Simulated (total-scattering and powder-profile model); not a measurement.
# How far must one measure? G(r) of Mg₃BiSb and the range of Q

Mg₃BiSb (space group P3m1, No. 156), a = 4.664 Å and c = 7.360 Å (computed by DFT). G(r) was computed from the structure for X-rays, with the data cut at Q = 12, 16 and 27 Å⁻¹.

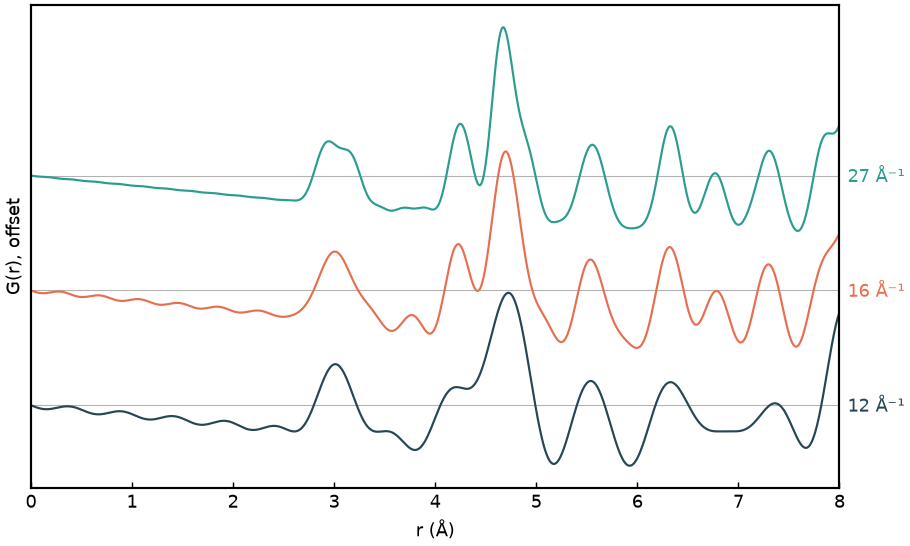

Two distances can be told apart only if they differ by about π/Q_max, which is 0.26 Å at 12 Å⁻¹ and 0.12 Å at 27 Å⁻¹. Thermal motion sets another limit: the pairs at the first distance alone give a peak about 0.23 Å wide, however far the data go. The cut also leaves ripples around every peak, with a period of about 2π/Q_max, 0.52 Å in the lowest curve. They are no distances, though they look like small peaks. The structure is taken as given: this run doesn't tell whether it is the form that the compound takes at room conditions.
